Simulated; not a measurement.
Single-point calculation, with input and output: ThGe

System: ThGe (Fm-3m, 2 atoms in the cell).
Method: DFT, LDA, paw_fr, spin-orbit coupling.

The structure derives from an entry of the Crystallography Open Database. Figures and captions count atoms from 1; the log counts them from 0 in places.

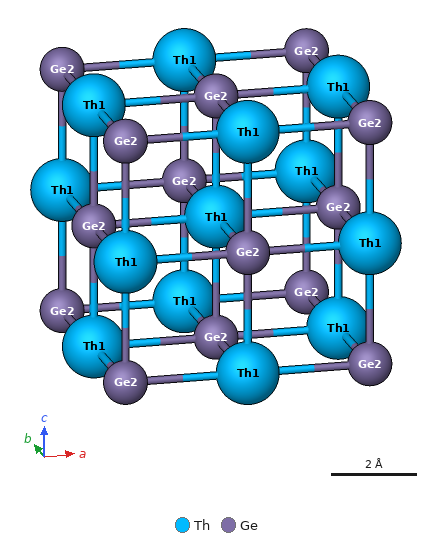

Fig. 1: The structure as given in the input (ball-and-stick view of the cell 4 times as large as that of the calculation, set on its symmetry axes, seen slightly off an axis; atoms are numbered from 1 in the order of the input). Near neighbours in the crystal (not all of them lie inside the picture): Th has 6 Ge at 2.99 Å; Ge has 6 Th at 2.99 Å.

Input file:
```yaml
crystal:
  lattice:
    - [0.0, 2.9878257564, 2.9878257564]
    - [2.9878257564, 0.0, 2.9878257564]
    - [2.9878257564, 2.9878257564, 0.0]
  atoms:
    - { symbol: Th, position: [0.5, 0.5, 0.5] }
    - { symbol: Ge, position: [0.0, 0.0, 0.0] }
basis:
  ecutwfc: 420
  ecutrho_ratio: 4
kpoints:
  mp_grid: { grid: [10, 10, 10] }
hamiltonian:
  xc: lda
  pseudopotentials: { kind: paw_fr }
scf:
  occupations: { method: gaussian, width: 0.05 }
output:
  forces: true
  stress: true
  write_density: true
  write_potential: true
  elf: true
  volumetric_format: npy
magnetization:
  noncollinear: true
  spin_orbit: true
```

Machine: 4 threads of Arm Neoverse N1, 98 GiB of memory available, shared host.

Launched with:
```bash
dft run input.yaml --threads 4 --pin off --max-ram 4096MiB --backend cpu --events-out ev --progress --plain --runs-dir out
```

Log:
```
Engine: dft, aarch64-unknown-linux-gnu
Pseudopotentials: kind: paw_fr
Pseudopotential: Th, paw_fr, valence charge 12, recommended cutoff 420 eV (normal), Th.paw#standard-fr
Pseudopotential: Ge, paw_fr, valence charge 14, recommended cutoff 420 eV (normal), Ge.paw#standard-fr
Functional definition: SPW92
  exchange = slater_x
  correlation = pw_c
non-collinear run that drives no moment, with spin-orbit: no starting moment large enough to seed its density (crystal.atoms[].spin), no starting occupations that ask for one, no magnetisation constraint and no magnetic field, so the semilocal B_xc is pinned to zero
Crystal: 2 atoms, lattice volume = 53.345 Å³
Basis set: ecut = 420 eV, 1037 PW (Γ)
Bands: 34, of which v1, the nominal top of the filled ones, is band 26 counted from 1 (25 counted from 0)
Symmetry: 48 space group operations + 48 with time reversal
Magnetic group: BNS 225.117 (UNI 1619), of the structure as read, at distance tolerance 3.8e-5 Å
k-points: 47 of 1000
Projection manifold: j_resolved (fully-relativistic pseudo-atomic orbitals)
Non-local potential: Th, projectors of the file, l = 0: 3, l = 1: 4, l = 2: 4, l = 3: 6
Non-local potential: Ge, projectors of the file, l = 0: 2, l = 1: 4, l = 2: 6, l = 3: 2
PAW form: soft (Blöchl's): semilocal exchange-correlation on the pseudo side does not see the compensation charge
PAW frozen core: Th, regenerated for the run's functional, and the local potential with it (the file was generated under x = pbe(κ = 0.804, μ = 0.2195149727645171), c = pbe(β = 0.06672455060314922))
PAW frozen core: Ge, regenerated for the run's functional, and the local potential with it (the file was generated under x = pbe(κ = 0.804, μ = 0.2195149727645171), c = pbe(β = 0.06672455060314922))
PAW one-centre angular grid: Th, 590 points (default); XC on 64 Gauss nodes
PAW one-centre angular grid: Ge, 590 points (default); XC on 64 Gauss nodes
Initial density: superposition of atomic densities (chi_scale 0.1, normalization cell, long waves kept (reshape's long-wave potential 0.00 eV rms))
Initial wavefunctions: pseudopotential atomic-orbital guess
Functional: x = slater, c = lda
SCF iter   1: F=—  HF=-17159.824255 eV  |F-HF|=—  |Δ(HF+E_count)|=         —  Δρ=3.47e-2  dr2=4.75e-1  dr2_m=0.00e0 (ungated)  ethr=3.10e-3  |M|=0.00e0 ∫|m|=0.00e0 μB  |m|>n=0.0e0 m-floor=0.0e0 τ_xc=0.0e0  β_m=0.30  ⟨swp⟩=4.8  Hψ=4025  notcnv=0  defer=6
preconditioner: auto → Kerker (q_TF=auto, 2.420 Å⁻¹)  [metal: Δε(μ)=0.040 eV  Ē_g=16.331 eV  σ=0.050 eV  W_gap=0.41  n_scr=14 (ndim 8)  ℏωp=24.9 eV  f_vac=0.000  D(μ)=0.38/eV (n_scr^D=0)]
spin=Noncollinear: Kerker preconditioning applied to the charge; magnetization (m_x, m_y, m_z) channels mix plain (no charge-response kernel on spin).
SCF iter   2: F=—  HF=-17159.720384 eV  |F-HF|=—  |Δ(HF+E_count)|=   1.04e-1  Δρ=2.39e-2  dr2=2.38e-1  dr2_m=0.00e0 (ungated)  ethr=1.83e-3  |M|=0.00e0 ∫|m|=0.00e0 μB  |m|>n=0.0e0 m-floor=0.0e0 τ_xc=0.0e0  β_m=0.54  ⟨swp⟩=3.0  Hψ=1353  notcnv=0  defer=100
SCF iter   3: F=—  HF=-17159.651547 eV  |F-HF|=—  |Δ(HF+E_count)|=   6.88e-2  Δρ=7.90e-3  dr2=2.77e-2  dr2_m=0.00e0 (ungated)  ethr=9.17e-4  |M|=0.00e0 ∫|m|=0.00e0 μB  |m|>n=0.0e0 m-floor=0.0e0 τ_xc=0.0e0  β_m=0.60  ⟨swp⟩=3.4  Hψ=1441  notcnv=0  defer=100
SCF iter   4: F=—  HF=-17159.644955 eV  |F-HF|=—  |Δ(HF+E_count)|=   6.59e-3  Δρ=1.67e-3  dr2=9.78e-4  dr2_m=0.00e0 (ungated)  ethr=1.06e-4  |M|=0.00e0 ∫|m|=0.00e0 μB  |m|>n=0.0e0 m-floor=0.0e0 τ_xc=0.0e0  β_m=0.80  ⟨swp⟩=2.9  Hψ=1536  notcnv=0  defer=100
SCF iter   5: F=—  HF=-17159.645229 eV  |F-HF|=—  |Δ(HF+E_count)|=   2.74e-4  Δρ=2.18e-4  dr2=3.36e-5  dr2_m=0.00e0 (ungated)  ethr=3.76e-6  |M|=0.00e0 ∫|m|=0.00e0 μB  |m|>n=0.0e0 m-floor=0.0e0 τ_xc=0.0e0  β_m=0.90  ⟨swp⟩=2.4  Hψ=1234  notcnv=0  defer=100
SCF iter   6: F=—  HF=-17159.645233 eV  |F-HF|=—  |Δ(HF+E_count)|=   3.44e-6  Δρ=5.70e-5  dr2=2.26e-6  dr2_m=0.00e0 (ungated)  ethr=1.29e-7  |M|=0.00e0 ∫|m|=0.00e0 μB  |m|>n=0.0e0 m-floor=0.0e0 τ_xc=0.0e0  β_m=0.95  ⟨swp⟩=2.0  Hψ=1108  notcnv=0  defer=100
SCF iter   7: F=—  HF=-17159.645233 eV  |F-HF|=—  |Δ(HF+E_count)|=   3.62e-8  Δρ=1.61e-5  dr2=1.78e-7  dr2_m=0.00e0 (ungated)  ethr=8.69e-9  |M|=0.00e0 ∫|m|=0.00e0 μB  |m|>n=0.0e0 m-floor=0.0e0 τ_xc=0.0e0  β_m=0.97  ⟨swp⟩=2.0  Hψ=1313  notcnv=0  defer=100
SCF iter   8: F=-17159.645233 eV  HF=-17159.645233 eV  |F-HF|=4.31e-9  |Δ(HF+E_count)|=   4.72e-9  Δρ=2.84e-6  dr2=6.36e-9  dr2_m=0.00e0 (ungated)  ethr=3.85e-10  |M|=0.00e0 ∫|m|=0.00e0 μB  |m|>n=0.0e0 m-floor=0.0e0 τ_xc=0.0e0  ⟨swp⟩=15.7  Hψ=5580  notcnv=0
SCF 1 converged in 8 iterations: F = -17159.645233 eV  dr2 = 6.36e-9
  greatest PAW one-centre occupation: 0.998 electrons in one spin orbital (limit 2), on the Ge atom at site 1 (counted from 0), in its partial waves of l = 2
```

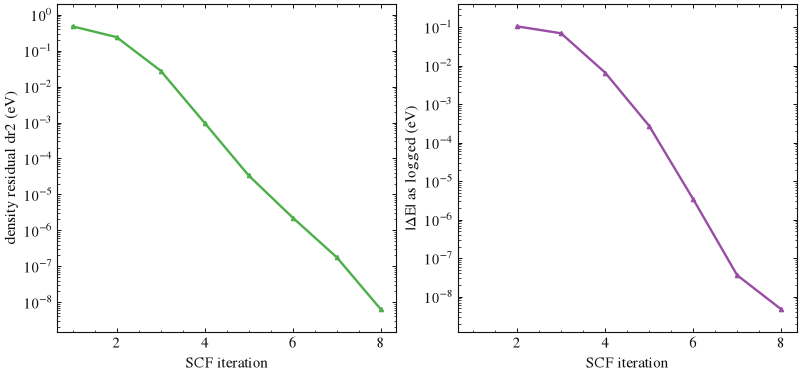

Fig. 2: Convergence of the self-consistent field: density residual dr2 and size of the energy change against the SCF iteration. The residual falls at every step.

```
SCF converged after 8 iterations
Magnetization: |M| = 0.0000 μB,  M = (+0.0000, +0.0000, +0.0000) μB
Absolute magnetization: 0.0000 μB (∫|m|)
  site 0: m = (+0.0000, +0.0000, +0.0000) μB, |m| = 0.0000 μB  (R = 1.23 Å)
  site 1: m = (+0.0000, +0.0000, +0.0000) μB, |m| = 0.0000 μB  (R = 1.23 Å)
Free energy (F): -17159.645233 eV
Harris-Foulkes:  -17159.645233 eV  (|F-HF|=4.31e-9)
Internal energy: -17159.644722 eV  (E = F + TS)
E sigma→0 (E₀):  -17159.644977 eV
Entropy (-TS):   -0.000511 eV (-0.255 meV/atom)
Fermi energy:    12.425966 eV
--- Per-component energies (eV) ---
  E_band       = -121.786340
  E_kinetic    = 340.042565
  E_local      = -2771.884241  (includes V_loc(G=0)·N_el)
  E_nonlocal   = 577.683235
  E_hartree    = 1171.048209
  E_xc         = -464.269201
  E_vxc        = -246.180028  (∫ρ·V_xc dr)
  E_paw        = -13695.055651  (= ΣΔE_a)
  E_vpaw       = -363.544852  (= ΣTr[D̂ρ^β])
  E_aug_tail   = 0.000308  (compensation charges beyond the density's cutoff)
  E_ewald      = -2319.359303
  E_core_change = 2.149357  (= ΣΔE_core)
  E_smearing   = -0.000511  (= −TS)
  E_closure    = -0.000000  (closes the sum)
  Σ components = -17159.645233   (vs F -17159.645233, Δ=0.00e0)
--- Forces (eV/Å), atoms counted from 1 ---
  atom   1  Th     0.00000000     0.00000000     0.00000000
  atom   2  Ge    -0.00000000     0.00000000    -0.00000000
  max |Σ_I F_I| component: 1.70e-29 eV/Å
--- Stress (GPa, compression-positive) ---
       -0.524110      -0.000000       0.000000
        0.000000      -0.524110      -0.000000
        0.000000      -0.000000      -0.524110
  P = ⅓ Tr σ = -0.5241 GPa (-5.241 kbar)
--- Band table (eV; the first three rows and the last of 47) ---
  k-point 0: bands = ["-26.8553", "-26.8553", "-11.3253", "-11.3253", "-11.3253", "-11.3253", "-10.7466", "-10.7466", "-10.7466", "-10.7466", "-10.7264", "-10.7264", "-10.4775", "-10.4775", "-2.6535", "-2.6535", "-2.6535", "-2.6535", "3.3619", "3.3619", "12.3958", "12.3958", "12.5699", "12.5699", "12.5699", "12.5699", "13.1756", "13.1756", "13.1756", "13.1756", "13.4801", "13.4801", "14.0255", "14.0255"]
  k-point 1: bands = ["-26.8525", "-26.8525", "-11.3265", "-11.3265", "-11.3257", "-11.3257", "-10.7666", "-10.7666", "-10.7468", "-10.7468", "-10.7262", "-10.7262", "-10.4668", "-10.4668", "-2.7391", "-2.7391", "-2.6577", "-2.6577", "3.5677", "3.5677", "11.9040", "11.9040", "12.1754", "12.1754", "12.2143", "12.2143", "13.1976", "13.1976", "13.3514", "13.3514", "13.5238", "13.5238", "14.3261", "14.3261"]
  k-point 2: bands = ["-26.8451", "-26.8451", "-11.3299", "-11.3299", "-11.3268", "-11.3268", "-10.8130", "-10.8130", "-10.7474", "-10.7474", "-10.7258", "-10.7258", "-10.4448", "-10.4448", "-2.9445", "-2.9445", "-2.6683", "-2.6683", "4.1158", "4.1158", "10.8513", "10.8513", "11.5896", "11.5896", "11.6015", "11.6015", "13.1988", "13.1988", "13.6792", "13.6792", "13.7788", "13.7788", "14.7006", "14.7006"]
  k-point 46: bands = ["-26.8171", "-26.8171", "-11.3302", "-11.3302", "-11.3205", "-11.3205", "-10.8295", "-10.8295", "-10.7411", "-10.7411", "-10.7234", "-10.7234", "-10.5370", "-10.5370", "-3.2394", "-3.2394", "-3.0807", "-3.0807", "4.7562", "4.7562", "10.5676", "10.5676", "11.0555", "11.0555", "11.6956", "11.6956", "13.5269", "13.5269", "14.1536", "14.1536", "14.5637", "14.5637", "15.0808", "15.0808"]
```

File rho_z.tsv:
```
# z_ang	rho[e/angstrom^3]	m_x[e/angstrom^3]	m_y[e/angstrom^3]	m_z[e/angstrom^3]	m_norm[e/angstrom^3]
# format = dft-planar-average/11
# lattice	0.000000000	2.987825756	2.987825756
# lattice	2.987825756	0.000000000	2.987825756
# lattice	2.987825756	2.987825756	0.000000000
# sites	2
# site	90	2.987825756	2.987825756	2.987825756
# site	32	0.000000000	0.000000000	0.000000000
0.000000	1.283489e0	0.000000e0	0.000000e0	0.000000e0	0.000000e0
0.140847	1.143868e0	0.000000e0	0.000000e0	0.000000e0	0.000000e0
0.281695	8.355387e-1	0.000000e0	0.000000e0	0.000000e0	0.000000e0
0.422542	5.519199e-1	0.000000e0	0.000000e0	0.000000e0	0.000000e0
0.563390	3.809234e-1	0.000000e0	0.000000e0	0.000000e0	0.000000e0
0.704237	3.044973e-1	0.000000e0	0.000000e0	0.000000e0	0.000000e0
0.845085	2.823956e-1	0.000000e0	0.000000e0	0.000000e0	0.000000e0
0.985932	2.902918e-1	0.000000e0	0.000000e0	0.000000e0	0.000000e0
1.126780	3.163203e-1	0.000000e0	0.000000e0	0.000000e0	0.000000e0
1.267627	3.494618e-1	0.000000e0	0.000000e0	0.000000e0	0.000000e0
1.408475	3.790641e-1	0.000000e0	0.000000e0	0.000000e0	0.000000e0
1.549322	3.988537e-1	0.000000e0	0.000000e0	0.000000e0	0.000000e0
1.690169	4.080741e-1	0.000000e0	0.000000e0	0.000000e0	0.000000e0
1.831017	4.108615e-1	0.000000e0	0.000000e0	0.000000e0	0.000000e0
1.971864	4.113720e-1	0.000000e0	0.000000e0	0.000000e0	0.000000e0
2.112712	4.113580e-1	0.000000e0	0.000000e0	0.000000e0	0.000000e0
2.253559	4.113720e-1	0.000000e0	0.000000e0	0.000000e0	0.000000e0
2.394407	4.108615e-1	0.000000e0	0.000000e0	0.000000e0	0.000000e0
2.535254	4.080741e-1	0.000000e0	0.000000e0	0.000000e0	0.000000e0
2.676102	3.988537e-1	0.000000e0	0.000000e0	0.000000e0	0.000000e0
2.816949	3.790641e-1	0.000000e0	0.000000e0	0.000000e0	0.000000e0
2.957797	3.494618e-1	0.000000e0	0.000000e0	0.000000e0	0.000000e0
3.098644	3.163203e-1	0.000000e0	0.000000e0	0.000000e0	0.000000e0
3.239492	2.902918e-1	0.000000e0	0.000000e0	0.000000e0	0.000000e0
3.380339	2.823956e-1	0.000000e0	0.000000e0	0.000000e0	0.000000e0
3.521186	3.044973e-1	0.000000e0	0.000000e0	0.000000e0	0.000000e0
3.662034	3.809234e-1	0.000000e0	0.000000e0	0.000000e0	0.000000e0
3.802881	5.519199e-1	0.000000e0	0.000000e0	0.000000e0	0.000000e0
3.943729	8.355387e-1	0.000000e0	0.000000e0	0.000000e0	0.000000e0
4.084576	1.143868e0	0.000000e0	0.000000e0	0.000000e0	0.000000e0
```

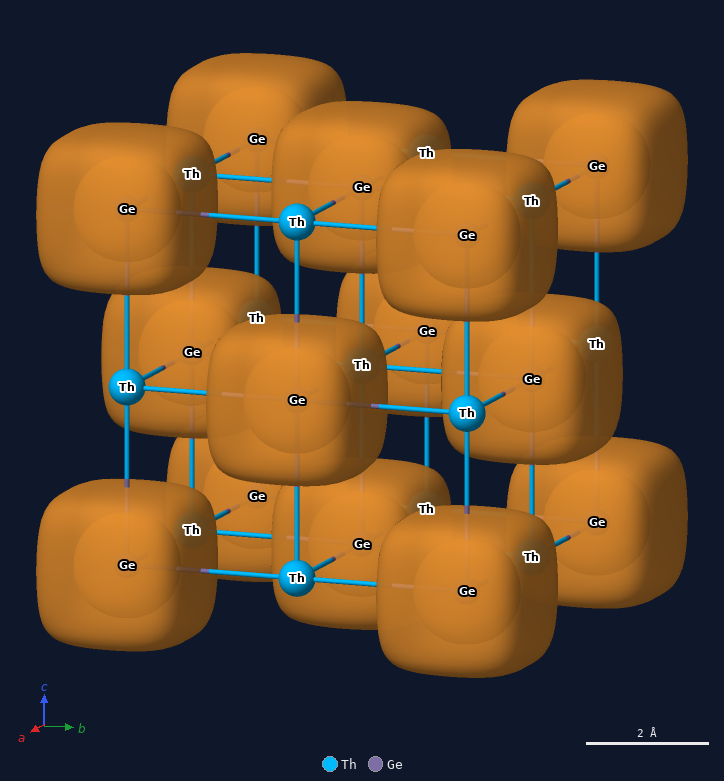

Fig. 3: Isosurface of the ELF at 0.45 (orange), seen slightly off an axis. Core shells and regions of very low density are left out. Sticks mark near contacts. The outline is the cell set on symmetry axes. Along the contacts the grid gives the following. Th–Ge (2.99 Å): the ELF peaks at about 0.55 in the valence shell of Ge, 1.2 Å from its nucleus, and drops to about 0.30 between the two atoms. In a PAW calculation such maps are meaningful between the atoms, not at the nuclei.

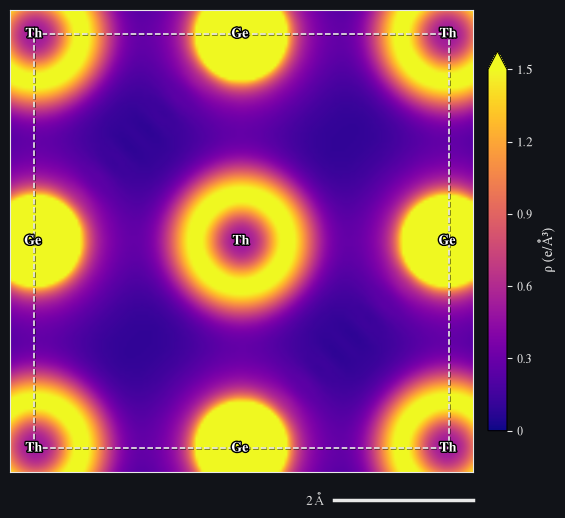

Fig. 4: Valence charge density (pseudo) on the (100) plane of the conventional cell. The plane passes through Th and Ge nuclei. Th–Ge (2.99 Å): the density is about 0.28 e/Å³ at the midpoint. Away from the nuclei the density in this plane falls to 0.09 e/Å³ at its lowest.

Results in brief:

| quantity | value |
| --- | --- |
| outcome | converged |
| space group (tolerance 0.01 Å) | Fm-3m (225) |
| electrons treated | 26 |
| free energy | −17159.6452 eV |
| Fermi energy | 12.426 eV |
| net moment of the cell | 0.00 μB |
| integrated absolute moment | 0.00 μB |
| pressure | −0.52 GPa |
| largest force (length of the vector) | under 0.001 eV/Å |
| wall time | 11 s (CPU time 41 s) |
| peak memory | 0.67 GiB |

Remarks:

Settings chosen away from the usual ones: hamiltonian.pseudopotentials = {"kind": "paw_fr"}, magnetization = {"noncollinear": true, "spin_orbit": true}.
